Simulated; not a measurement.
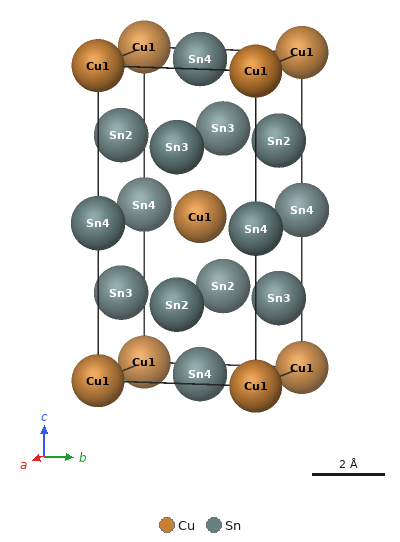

**Figure 1.** The structure as given in the input (spheres-only view of the cell 2 times as large as that of the calculation, set on its symmetry axes, seen slightly off an axis; atoms are numbered from 1 in the order of the input).

## Run report: CuSn$_{3}$, single-point calculation

The run: single-point calculation of CuSn$_{3}$ (I4/mmm, 4 atoms in the cell). Method and program: DFT, r2SCAN, plane waves, PAW, Ueff = 6 eV on Cu d, no spin polarisation.

The structure derives from a Materials Project entry. Figures and captions count atoms from 1; the log counts them from 0 in places.

### Input
```yaml
crystal:
  lattice:
    - [-2.313414985, 2.313414985, 4.4676587489]
    - [2.313414985, -2.313414985, 4.4676587489]
    - [2.313414985, 2.313414985, -4.4676587489]
  atoms:
    - { symbol: Cu, position: [0.0, 0.0, 0.0] }
    - { symbol: Sn, position: [0.75, 0.25, 0.5] }
    - { symbol: Sn, position: [0.25, 0.75, 0.5] }
    - { symbol: Sn, position: [0.5, 0.5, 0.0] }
kpoints:
  mp_grid: { grid: [14, 14, 14] }
hamiltonian:
  xc: r2scan
  hubbard: { sites: [{ species: Cu, l: d, u_eff: 6.0 }], double_counting: fll }
scf:
  occupations: { method: gaussian, width: 0.1 }
  mixing: { preconditioner: kerker }
output:
  forces: true
  eigenvalues: true
  stress: true
```

Run as:
```bash
dft run input.yaml --threads 1 --pin off --max-ram 2560MiB --backend cpu --events-out ev --progress --plain --runs-dir out
```

### What the program printed
```
Cu: projections on atomic orbitals take those of the free atom [Ne] 3s2 3p6 3d10 4s1, of charge +0.00 (hamiltonian.pseudopotentials.projection_atoms); the dataset's partial waves leave at most 2.0e-6 of an orbital's norm unspanned inside its sphere
Sn: projections on atomic orbitals take those of the free atom [Kr] 4d10 5s2 5p2, of charge +0.00 (hamiltonian.pseudopotentials.projection_atoms); the dataset's partial waves leave at most 5.0e-6 of an orbital's norm unspanned inside its sphere
Engine: dft, x86_64-unknown-linux-gnu
Pseudopotentials: kind: paw
Pseudopotential: Cu, paw, valence charge 19, recommended cutoff 500 eV (meta_gga), Cu.paw
Pseudopotential: Sn, paw, valence charge 14, recommended cutoff 500 eV (meta_gga), Sn.paw
Functional definition: r2SCAN
  parameter k0 = 0.174
  parameter k1 = 0.065
  parameter a1 = 4.9479
  exchange = r2scan_x(k0 = k0, k1 = k1, a1 = a1)
  correlation = r2scan_c
Crystal: 4 atoms, lattice volume = 95.642 Å³
Basis set: ecut = 500 eV, 2421 PW (Γ), exchange–correlation on 180×180×180 points (64 copies of the dense FFT grid, shifted against one another)
Bands: 37, of which v1, the nominal top of the filled ones, is band 31 counted from 1 (30 counted from 0)
Symmetry: 16 space group operations
Space group: I4/mmm (ITA 139), of the structure as read, at distance tolerance 4.6e-5 Å
k-points: 244 of 2744
Non-local potential: Cu, projectors of the file, l = 0: 3, l = 1: 2, l = 2: 3, l = 3: 1
Non-local potential: Sn, projectors of the file, l = 0: 2, l = 1: 2, l = 2: 2, l = 3: 2
PAW form: soft (Blöchl's): semilocal exchange-correlation on the pseudo side does not see the compensation charge
PAW frozen core: Cu, regenerated for the run's functional (the file was generated under x = pbe(κ = 0.804, μ = 0.2195149727645171), c = pbe(β = 0.06672455060314922))
PAW frozen core: Sn, regenerated for the run's functional (the file was generated under x = pbe(κ = 0.804, μ = 0.2195149727645171), c = pbe(β = 0.06672455060314922))
PAW one-centre angular grid: Cu, 590 points (default); XC on 160 Gauss nodes
PAW one-centre angular grid: Sn, 590 points (default); XC on 249 of its mesh's 2787 points in the sphere
Initial density: superposition of atomic densities (chi_scale 0.1, normalization cell, long waves of neutral atoms under a Hubbard term (reshape's long-wave potential 0.00 eV rms, cloud 2.71 Å wide))
Initial wavefunctions: pseudopotential atomic-orbital guess
Functional: x = r2scan, c = r2scan; τ floored in thin density (d = 2e-4 eV/Å³)
iter 1 solved again at ethr=2.70e-4 eV; its pass at ethr=3.10e-3 eV (dr2=1.64e-1 eV) is discarded
SCF iter   1: F=—  HF=-24745.134000 eV  |F-HF|=—  |Δ(HF+E_count)|=         —  Δρ=1.31e-2  dr2=1.67e-1  dr2_τ=1.55e-3  ethr=2.70e-4  ⟨swp⟩=1.1  Hψ=47578  notcnv=0
SCF iter   2: F=—  HF=-24745.153199 eV  |F-HF|=—  |Δ(HF+E_count)|=   1.92e-2  Δρ=8.68e-3  dr2=6.25e-2  dr2_τ=1.03e-3  ethr=2.70e-4  ⟨swp⟩=2.0  Hψ=12752  notcnv=0
SCF iter   3: F=—  HF=-24745.192653 eV  |F-HF|=—  |Δ(HF+E_count)|=   3.95e-2  Δρ=1.00e-2  dr2=6.40e-2  dr2_τ=6.20e-4  ethr=1.02e-4  ⟨swp⟩=2.0  Hψ=18056  notcnv=0
SCF iter   4: F=—  HF=-24745.176830 eV  |F-HF|=—  |Δ(HF+E_count)|=   1.58e-2  Δρ=2.20e-3  dr2=3.15e-3  dr2_τ=4.09e-5  ethr=1.02e-4  ⟨swp⟩=2.0  Hψ=19562  notcnv=0  defer=307
SCF iter   5: F=—  HF=-24745.178844 eV  |F-HF|=—  |Δ(HF+E_count)|=   2.01e-3  Δρ=1.03e-3  dr2=8.62e-4  dr2_τ=3.73e-6  ethr=5.16e-6  ⟨swp⟩=2.0  Hψ=11488  notcnv=0  defer=309
SCF iter   6: F=—  HF=-24745.179028 eV  |F-HF|=—  |Δ(HF+E_count)|=   1.83e-4  Δρ=1.49e-4  dr2=2.10e-5  dr2_τ=2.50e-7  ethr=1.41e-6  ⟨swp⟩=2.0  Hψ=11491  notcnv=0  defer=307
SCF iter   7: F=—  HF=-24745.179049 eV  |F-HF|=—  |Δ(HF+E_count)|=   2.12e-5  Δρ=8.21e-5  dr2=7.34e-6  dr2_τ=6.93e-8  ethr=3.44e-8  ⟨swp⟩=2.0  Hψ=16060  notcnv=0  defer=307
SCF iter   8: F=—  HF=-24745.179054 eV  |F-HF|=—  |Δ(HF+E_count)|=   5.28e-6  Δρ=2.52e-5  dr2=8.88e-7  dr2_τ=3.40e-9  ethr=1.20e-8  ⟨swp⟩=2.0  Hψ=11505  notcnv=0  defer=307
SCF iter   9: F=-24745.179055 eV  HF=-24745.179055 eV  |F-HF|=4.29e-8  |Δ(HF+E_count)|=   2.20e-7  Δρ=5.29e-6  dr2=2.35e-8  dr2_τ=5.01e-10  ethr=1.64e-10  ⟨swp⟩=8.1  Hψ=42056  notcnv=0
SCF 1 converged in 9 iterations: F = -24745.179055 eV  dr2 = 2.35e-8
  greatest PAW one-centre occupation: 1.000 electrons in one spin orbital (limit 2), on the Cu atom at site 0 (counted from 0), in its partial waves of l = 0
SCF converged after 9 iterations
Free energy (F): -24745.179055 eV
Harris-Foulkes:  -24745.179055 eV  (|F-HF|=4.29e-8)
Internal energy: -24745.169649 eV  (E = F + TS)
E sigma→0 (E₀):  -24745.174352 eV
Entropy (-TS):   -0.009405 eV (-2.351 meV/atom)
Fermi energy:    11.216539 eV
--- Per-component energies (eV) ---
  E_band       = -750.093534
  E_kinetic    = 858.221476
  E_local      = -7644.880742  (includes V_loc(G=0)·N_el)
  E_nonlocal   = 313.227451
  E_hartree    = 3881.943660
  E_xc         = -1205.657982
  E_vxc        = -434.665115  (∫ρ·V_xc dr)
  E_hubbard    = 0.286684  (on-site DFT+U / exact-exchange correction)
  E_vhub       = -29.137101  (the Hubbard potential's part of the band-sum identity)
  E_paw        = -14167.574257  (= ΣΔE_a)
  E_vpaw       = -1605.485720  (= ΣTr[D̂ρ^β])
  E_aug_tail   = 0.000148  (compensation charges beyond the density's cutoff)
  E_vtau       = 28.744061  (kinetic-family band-sum trace: ∫τ·v_τ [+ j·A + Jᵃ·Aᵃ] dr)
  E_ewald      = -6782.640940
  E_core_change = 1.904852  (= ΣΔE_core)
  E_smearing   = -0.009405  (= −TS)
  E_closure    = -0.000000  (closes the sum)
  Σ components = -24745.179055   (vs F -24745.179055, Δ=0.00e0)
--- Forces (eV/Å), atoms counted from 1 ---
  atom   1  Cu     0.00000000     0.00000000    -0.00000000
  atom   2  Sn     0.00000000    -0.00000000     0.00000000
  atom   3  Sn     0.00000000     0.00000000     0.00000000
  atom   4  Sn     0.00000000     0.00000000     0.00000000
  max |Σ_I F_I| component: 6.94e-18 eV/Å
--- Stress (GPa, compression-positive) ---
       -0.832206       0.000000       0.000000
        0.000000      -0.832206      -0.000000
        0.000000      -0.000000      -1.055495
  P = ⅓ Tr σ = -0.9066 GPa (-9.066 kbar)
--- Band table (eV; the first three rows and the last of 244) ---
  k-point 0: bands = ["-103.9274", "-59.8035", "-59.8023", "-59.8023", "-11.2369", "-11.1620", "-11.1492", "-11.1492", "-11.1379", "-11.0901", "-11.0901", "-11.0822", "-11.0262", "-11.0128", "-10.9902", "-10.9712", "-10.9381", "-10.9381", "-10.9070", "-0.3605", "5.9333", "6.2709", "6.2709", "6.2809", "6.4906", "7.1482", "7.8666", "7.9802", "9.8017", "9.8017", "10.7035", "10.7035", "12.0296", "12.1443", "12.5140", "14.9053", "14.9053"]
  k-point 1: bands = ["-103.9274", "-59.8035", "-59.8023", "-59.8023", "-11.2297", "-11.1585", "-11.1577", "-11.1474", "-11.1252", "-11.1016", "-11.0927", "-11.0671", "-11.0248", "-11.0124", "-10.9933", "-10.9736", "-10.9422", "-10.9420", "-10.9126", "-0.2845", "5.9508", "6.0425", "6.2421", "6.2822", "6.4726", "7.1055", "7.7204", "8.0751", "9.5026", "10.1904", "10.2436", "10.5947", "12.5328", "12.6230", "12.9664", "14.1033", "15.0385"]
  k-point 2: bands = ["-103.9274", "-59.8035", "-59.8023", "-59.8023", "-11.2116", "-11.1655", "-11.1469", "-11.1423", "-11.1121", "-11.1061", "-11.0992", "-11.0476", "-11.0215", "-11.0114", "-11.0044", "-10.9791", "-10.9569", "-10.9531", "-10.9219", "-0.0569", "5.5269", "5.9679", "6.1790", "6.2886", "6.4112", "7.0669", "7.3987", "8.2213", "9.0541", "9.4069", "10.5214", "11.3050", "12.2421", "13.6193", "13.8819", "13.9832", "15.4591"]
  k-point 243: bands = ["-103.9274", "-59.8035", "-59.8023", "-59.8023", "-11.2299", "-11.2299", "-11.2199", "-11.1976", "-11.1247", "-11.1045", "-11.0427", "-11.0218", "-11.0218", "-11.0012", "-10.9943", "-10.9350", "-10.9201", "-10.9201", "-10.9071", "1.1803", "2.2367", "5.5539", "6.4733", "6.4733", "6.4965", "6.5200", "7.6619", "7.7189", "7.7189", "9.8626", "14.2256", "14.7690", "14.8732", "14.8732", "16.0778", "16.0778", "17.1237"]
Occupation matrices written to [file]
```

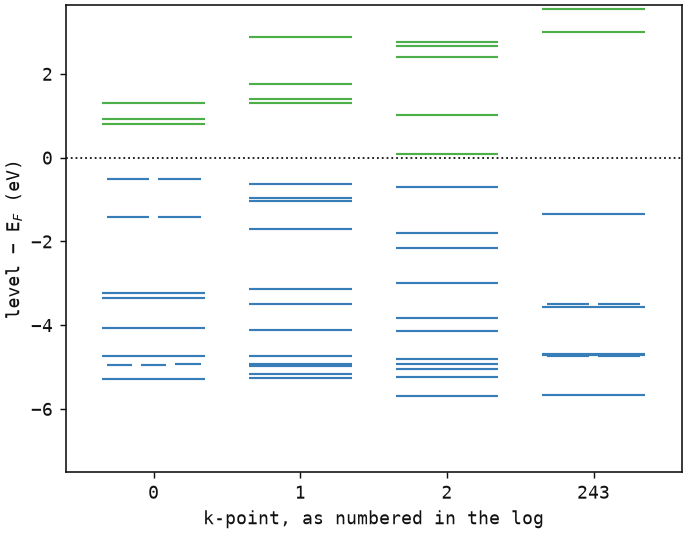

**Figure 2.** Kohn–Sham levels near the Fermi level (dotted) at the few k-points that the log prints; levels within 0.02 eV of each other stand side by side. The system is metallic on the full mesh.

### Summary

```csv
quantity,value
outcome,converged
space group (tolerance 0.01 Å),I4/mmm (139)
electrons treated,61
free energy,−24745.1791 eV
Fermi energy,11.217 eV
gap on the k-point mesh,none (metallic)
pressure,−0.91 GPa
largest force (length of the vector),under 0.001 eV/Å
hardware,"1 thread of Intel Xeon (Granite Rapids), 192 GiB of memory available, shared host"
wall time,58 s
peak memory,2 GiB
```

### Remarks

Settings chosen away from the usual ones: hamiltonian.xc set to r2scan (from pbe); scf.mixing.preconditioner set to kerker; hamiltonian.hubbard set to {"sites": [{"species": "Cu", "l": "d", "u_eff": 6.0}], "double_counting": "fll"}; basis.ecutwfc removed.
